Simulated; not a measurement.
# C₂H₇GeIn: a spread of methods and bases, part 2 of 2

Gaussian basis; the settings change from run to run. Earlier steps stand in the parts before.

### Step 6. LC-wPBE/def2-mTZVP

Set apart from the defaults: atoms shaken by 0.15 Å, density fitting with def2-universal-jkfit, relativity set to none, the search for lower states set to light.

Contents of in.yaml:

```yaml
crystal:
  periodic: [false, false, false]
  atoms:
    - {symbol: C, position_ang: [-1.527194, 1.205742, -0.720551]}
    - {symbol: C, position_ang: [-0.094813, 1.284143, -0.820927]}
    - {symbol: In, position_ang: [0.501487, 0.336082, -2.310059]}
    - {symbol: Ge, position_ang: [1.074541, -1.511563, 0.744738]}
    - {symbol: H, position_ang: [-2.266494, 0.386219, -1.388980]}
    - {symbol: H, position_ang: [-2.101454, 1.491572, 0.297396]}
    - {symbol: H, position_ang: [0.020850, 2.220110, 0.162357]}
    - {symbol: H, position_ang: [1.493152, -1.062097, -0.728423]}
    - {symbol: H, position_ang: [1.653647, -0.050191, 1.655922]}
    - {symbol: H, position_ang: [1.855328, -2.563354, 1.717998]}
    - {symbol: H, position_ang: [-0.592167, -1.955816, 1.090037]}
basis:
  gaussian: {orbitals: def2-mTZVP, fitting: {mean_field: def2-universal-jkfit}}
hamiltonian: {xc: {name: LC-wPBE}, pseudopotentials: {relativity: none}}
scf: {lower_state_search: light}
output: {forces: true}
```

On the command line:

```bash
> dft run in.yaml --threads 4 --pin off --events-out ev --progress --plain --max-ram 10444MiB
```

The log of the run (excerpt; [...] marks lines left out):

```text
Functional definition: LC-wPBE
  name "LC-wPBE"
  cite "Vydrov & Scuseria, J. Chem. Phys. 125, 234109 (2006) doi:10.1063/1.2409292"
  cite "Heyd & Scuseria, J. Chem. Phys. 120, 7274 (2004) doi:10.1063/1.1668634"
  cite "Ernzerhof & Perdew, J. Chem. Phys. 109, 3313 (1998) doi:10.1063/1.476928"
  cite "Perdew, Burke & Ernzerhof, Phys. Rev. Lett. 77, 3865 (1996) doi:10.1103/PhysRevLett.77.3865"
  parent pbe
[...]
760 factors; integrals over basis functions are off by at most 9.1e-1 eV
760 factors; integrals over basis functions are off by at most 2.9e-5 eV
[...]
mean field -63866.01734315 eV, -2347.0328474193 hartree, gradient 3.6e-5 eV, S^2 0.000000; 0 other end points of the search recorded, 0 dependent functions left out
[...]
reference -63866.01734316 eV, -2347.0328474196 hartree; 36, 36 occupied and 95, 95 virtual orbitals, 760 factors
[...]
Atom 1 at    -0.094813     1.284143    -0.820927 Å, force    -7.578624     7.568542     9.548318 eV/Å
Atom 2 at     0.501487     0.336082    -2.310059 Å, force     2.405695    -3.480148    -6.244400 eV/Å
Atom 3 at     1.074541    -1.511563     0.744738 Å, force    -0.296779     1.423851     3.354389 eV/Å
Atom 4 at    -2.266494     0.386219    -1.388980 Å, force     2.373263     2.582219     1.639815 eV/Å
Atom 5 at    -2.101454     1.491572     0.297396 Å, force     1.294122    -0.158628    -2.839039 eV/Å
Atom 6 at     0.020850     2.220110     0.162357 Å, force     0.771265    -3.199233    -3.203117 eV/Å
Atom 7 at     1.493152    -1.062097    -0.728423 Å, force    -0.234736    -1.149682     0.933882 eV/Å
Atom 8 at     1.653647    -0.050191     1.655922 Å, force    -1.304632    -2.103234    -1.427996 eV/Å
Atom 9 at     1.855328    -2.563354     1.717998 Å, force    -0.416016     0.550517    -1.587264 eV/Å
Atom 10 at    -0.592167    -1.955816     1.090037 Å, force     2.453299     0.957730    -0.922233 eV/Å
Dipole moment:    -0.105498    -0.004286     0.196919 e Å
```

It took 3.2 s on 4 threads of Arm Neoverse N1, shared host.

Largest force 14.349 eV/Å, dipole 1.07 D.

### Step 7. wB97M-V/def2-mTZVP

This run has coordinates scaled by 1.12.

Contents of in.yaml:

```yaml
crystal:
  periodic: [false, false, false]
  atoms:
    - {symbol: C, position_ang: [-1.859586, 1.193962, -0.521322]}
    - {symbol: C, position_ang: [-0.434793, 1.588660, -0.744212]}
    - {symbol: In, position_ang: [0.700902, 0.607165, -2.754460]}
    - {symbol: Ge, position_ang: [1.311736, -1.566754, 0.986603]}
    - {symbol: H, position_ang: [-2.439154, 0.404077, -1.254796]}
    - {symbol: H, position_ang: [-2.548473, 1.620157, 0.393327]}
    - {symbol: H, position_ang: [0.037711, 2.387806, 0.053463]}
    - {symbol: H, position_ang: [1.780879, -1.352019, -0.667332]}
    - {symbol: H, position_ang: [1.552166, -0.099507, 1.841183]}
    - {symbol: H, position_ang: [2.306360, -2.803918, 1.653526]}
    - {symbol: H, position_ang: [-0.334616, -2.043245, 1.036757]}
basis:
  gaussian: {orbitals: def2-mTZVP}
hamiltonian: {xc: {name: wB97M-V}}
```

The command is unchanged.

The log of the run (excerpt; [...] marks lines left out):

```text
Functional definition: wB97M-V
  name "wB97M-V"
  cite "Mardirossian & Head-Gordon, J. Chem. Phys. 144, 214110 (2016) doi:10.1063/1.4952647"
  cite "Becke, J. Chem. Phys. 107, 8554 (1997) doi:10.1063/1.475007"
  cite "Vydrov & Van Voorhis, J. Chem. Phys. 133, 244103 (2010) doi:10.1063/1.3521275"
  # Of w^i u^j: cxij and so on, Table III.
[...]
  gx(w, u) = 1 - cx + cx01*u + cx10*w
  gss(w, u) = css00 + css04*u^4 + css10*w + css20*w^2 + css43*w^4*u^3
  gos(w, u) = cos00 + cos10*w + (cos20 + cos21*u)*w^2 + (cos60 + cos61*u)*w^6
[...]
      + integral(e_c_pw_mod_opposite_spin*gos(b97_w_opposite, b97_u_opposite)) + vv10(b, c)
1382 factors; integrals over basis functions are off by at most 1.1e-3 eV
396 factors; integrals over basis functions are off by at most 1.7e-5 eV
[...]
mean field -63870.44124913 eV, -2347.1954229656 hartree, gradient 5.6e-5 eV, S^2 0.000000; 0 other end points of the search recorded, 0 dependent functions left out
reference -63870.44131442 eV, -2347.1954253648 hartree; 36, 36 occupied and 95, 95 virtual orbitals, 1382 factors
Total energy: -63870.44131442 eV, -2347.1954253648 hartree
```

Run time: 14 s. Hardware: 4 threads of Arm Neoverse N1, shared host.

### Step 8. PBE0-DH/def2-SVP

Contents of in.yaml:

```yaml
crystal:
  periodic: [false, false, false]
  atoms:
    - {symbol: C, position_ang: [-1.660344, 1.066037, -0.465466]}
    - {symbol: C, position_ang: [-0.388208, 1.418447, -0.664475]}
    - {symbol: In, position_ang: [0.625806, 0.542112, -2.459339]}
    - {symbol: Ge, position_ang: [1.171193, -1.398887, 0.880895]}
    - {symbol: H, position_ang: [-2.177816, 0.360783, -1.120353]}
    - {symbol: H, position_ang: [-2.275422, 1.446569, 0.351184]}
    - {symbol: H, position_ang: [0.033670, 2.131969, 0.047735]}
    - {symbol: H, position_ang: [1.590071, -1.207160, -0.595832]}
    - {symbol: H, position_ang: [1.385862, -0.088846, 1.643914]}
    - {symbol: H, position_ang: [2.059250, -2.503498, 1.476362]}
    - {symbol: H, position_ang: [-0.298764, -1.824326, 0.925676]}
basis:
  gaussian: {orbitals: def2-SVP}
hamiltonian: {xc: {name: PBE0-DH}}
```

Same command.

The log of the run (excerpt; [...] marks lines left out):

```text
Functional definition: PBE0-DH
  name "PBE0-DH"
  cite "Brémond & Adamo, J. Chem. Phys. 135, 024106 (2011) doi:10.1063/1.3604569"
  cite "Perdew, Burke & Ernzerhof, Phys. Rev. Lett. 77, 3865 (1996) doi:10.1103/PhysRevLett.77.3865"
[...]
1307 factors; integrals over basis functions are off by at most 1.3e-3 eV
[...]
mean field -63851.62752046 eV, -2346.5040311895 hartree, gradient 7.6e-6 eV, S^2 0.000000; 0 other end points of the search recorded, 0 dependent functions left out
15 core orbitals not correlated: weight in the atoms' cores, before any rotation towards them, 1.000 or more for the frozen orbitals, at most 0.000 for the correlated occupied ones
reference -63851.62754292 eV, -2346.5040320149 hartree; 21, 21 occupied and 85, 85 virtual orbitals, 1307 factors
second order -20.02666394 eV of doubles, -0.00000000 eV of singles
Total energy: -63854.13087592 eV, -2346.5960278055 hartree
```

It took 4.3 s on 4 threads of Arm Neoverse N1, shared host.

### Step 9. LC-wPBE/x2c-TZVPPall

This run has relativity set to scalar, high accuracy.

in.yaml: that of step 8 with these lines changed.

```diff
@@ -15,3 +15,4 @@
 basis:
-  gaussian: {orbitals: def2-SVP}
-hamiltonian: {xc: {name: PBE0-DH}}
+  gaussian: {orbitals: x2c-TZVPPall}
+hamiltonian: {xc: {name: LC-wPBE}, pseudopotentials: {relativity: scalar}}
+accuracy: high
```

Launched as before.

The log of the run (excerpt; [...] marks lines left out):

```text
Functional definition: LC-wPBE
  name "LC-wPBE"
  cite "Vydrov & Scuseria, J. Chem. Phys. 125, 234109 (2006) doi:10.1063/1.2409292"
  cite "Heyd & Scuseria, J. Chem. Phys. 120, 7274 (2004) doi:10.1063/1.1668634"
  cite "Ernzerhof & Perdew, J. Chem. Phys. 109, 3313 (1998) doi:10.1063/1.476928"
  cite "Perdew, Burke & Ernzerhof, Phys. Rev. Lett. 77, 3865 (1996) doi:10.1103/PhysRevLett.77.3865"
  parent pbe
[...]
4804 factors; integrals over basis functions are off by at most 1.8e-8 eV
964 factors; integrals over basis functions are off by at most 2.4e-9 eV
[...]
mean field -219310.87328857 eV, -8059.5259391060 hartree, gradient 1.7e-8 eV, S^2 0.000000; 0 other end points of the search recorded, 0 dependent functions left out
reference -219310.87328857 eV, -8059.5259391060 hartree; 50, 50 occupied and 218, 218 virtual orbitals, 4804 factors
Total energy: -219310.87328857 eV, -8059.5259391060 hartree
Relativity: scalar
```

Run time: 36 s. Hardware: 4 threads of Arm Neoverse N1, shared host; peak memory 2.4 GiB.

### Step 10. B97M-V/def2-TZVPD

This run has charge +1, multiplicity 2, atoms shaken by 0.15 Å.

Contents of in.yaml:

```yaml
crystal:
  periodic: [false, false, false]
  atoms:
    - {symbol: C, position_ang: [-1.523845, 1.249551, -0.504708]}
    - {symbol: C, position_ang: [-0.554163, 1.581521, -0.690567]}
    - {symbol: In, position_ang: [0.695911, 0.620023, -2.269070]}
    - {symbol: Ge, position_ang: [1.270882, -1.386691, 0.860256]}
    - {symbol: H, position_ang: [-2.268705, 0.401454, -1.079566]}
    - {symbol: H, position_ang: [-2.283065, 1.497442, 0.344510]}
    - {symbol: H, position_ang: [0.125593, 2.209609, -0.094814]}
    - {symbol: H, position_ang: [1.623254, -1.436404, -0.717734]}
    - {symbol: H, position_ang: [1.207831, 0.034533, 1.544331]}
    - {symbol: H, position_ang: [2.005757, -2.503425, 1.260078]}
    - {symbol: H, position_ang: [-0.506167, -1.791522, 0.811075]}
basis:
  gaussian: {orbitals: def2-TZVPD}
total_charge: 1
magnetization: {spin_polarized: true, initial_magnetization: 1}
hamiltonian: {xc: {name: B97M-V}}
output: {forces: true}
```

Launched as before.

The log of the run (excerpt; [...] marks lines left out):

```text
Functional definition: B97M-V
  name "B97M-V"
  cite "Mardirossian & Head-Gordon, J. Chem. Phys. 142, 074111 (2015) doi:10.1063/1.4907719"
  cite "Becke, J. Chem. Phys. 107, 8554 (1997) doi:10.1063/1.475007"
  cite "Vydrov & Van Voorhis, J. Chem. Phys. 133, 244103 (2010) doi:10.1063/1.3521275"
  # Of w^i u^j: cxij and so on, Table III.
[...]
  gx(w, u) = cx00 + cx01*u + cx02*u^2 + (cx10 + cx11*u)*w
  gss(w, u) = css00 + css02*u^2 + css10*w + (css32*w^3 + css42*w^4)*u^2
  gos(w, u) = cos00 + cos01*u + cos03*u^3 + cos10*w + cos32*w^3*u^2
[...]
      + integral(e_c_pw_mod_opposite_spin*gos(b97_w_opposite, b97_u_opposite)) + vv10(b, c)
1509 factors; their error is unknown
[...]
mean field -63856.81516882 eV, -2346.6946737503 hartree, gradient 3.9e-5 eV, S^2 0.754874; 0 other end points of the search recorded, 0 dependent functions left out
[...]
Atom 1 at    -0.554163     1.581521    -0.690567 Å, force    33.105160    12.137189    -4.402065 eV/Å
Atom 2 at     0.695911     0.620023    -2.269070 Å, force     0.696006    -0.574131    -0.905007 eV/Å
Atom 3 at     1.270882    -1.386691     0.860256 Å, force    -4.507581     1.698342    -1.567222 eV/Å
Atom 4 at    -2.268705     0.401454    -1.079566 Å, force     1.951829     1.955198     0.923600 eV/Å
Atom 5 at    -2.283065     1.497442     0.344510 Å, force     1.321253    -0.011584    -0.983872 eV/Å
Atom 6 at     0.125593     2.209609    -0.094814 Å, force    -0.189890    -0.116397    -0.721072 eV/Å
Atom 7 at     1.623254    -1.436404    -0.717734 Å, force    -0.198335     0.744377     0.526521 eV/Å
Atom 8 at     1.207831     0.034533     1.544331 Å, force     0.543082    -0.741862    -0.430318 eV/Å
Atom 9 at     2.005757    -2.503425     1.260078 Å, force     1.655765    -2.096117     1.414181 eV/Å
Atom 10 at    -0.506167    -1.791522     0.811075 Å, force     2.485889     0.495717     0.050478 eV/Å
Dipole moment:    -0.248035     0.553601    -0.215632 e Å
```

Wall time 50 s (4 threads of Arm Neoverse N1, shared host); peak memory 0.7 GiB.

Largest force 39.725 eV/Å, ⟨S²⟩ 0.755.

### Step 11. All runs side by side

```csv
level,charge,multiplicity,geometry,functions,energy (eV),time
r2SCAN/def2-SVPD,0,1,relaxed,166,-63870.338,28 s
SVWN5/def2-mTZVP,0,1,shaken,131,-63761.104,5.5 s
SVWN5/def2-SVPD,0,1,relaxed,166,-63754.528,1.4 s
B2PLYP/def2-TZVPD,0,1,relaxed,247,-63861.545,30 s
LC-wPBE/def2-mTZVP,0,1,shaken,131,-63866.017,3.2 s
wB97M-V/def2-mTZVP,0,1,scaled,131,-63870.441,14 s
PBE0-DH/def2-SVP,0,1,relaxed,121,-63854.131,4.3 s
LC-wPBE/x2c-TZVPPall,0,1,relaxed,268,-219310.873,36 s
B97M-V/def2-TZVPD,1,2,shaken,247,-63856.815,50 s
```

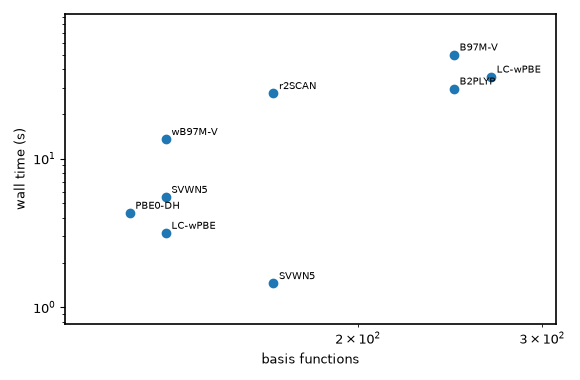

Wall time against the number of basis functions (shared host).

### Step 12. Outcome

What follows sums up all 2 parts.

| quantity | value |
| --- | --- |
| runs | 9 |
| quickest | SVWN5/def2-SVPD, 1.4 s |
| slowest | B97M-V/def2-TZVPD, 50 s |
| spread of total energies, same state and geometry | 155556.3 eV |
| dipole, same state and geometry | 0.41 to 0.45 D |

**Reading.** B97M-V/def2-TZVPD took 34 times as long as SVWN5/def2-SVPD. The jobs differ in tasks and options as well as level. Total energies at one charge and spin differ by 155556 eV between levels, so only differences within one level mean anything. Some of these runs are scalar-relativistic and others not, which shifts the totals of all-electron atoms past neon by several eV an atom and more; core potentials, where a basis has them, take the core out of the total altogether. At the PBE0-D4/def2-TZVP geometry and in the same state, the sound runs without point charges leave forces up to 0.65 eV/Å (SVWN5/def2-SVPD), against 14.3 eV/Å where the atoms were moved.
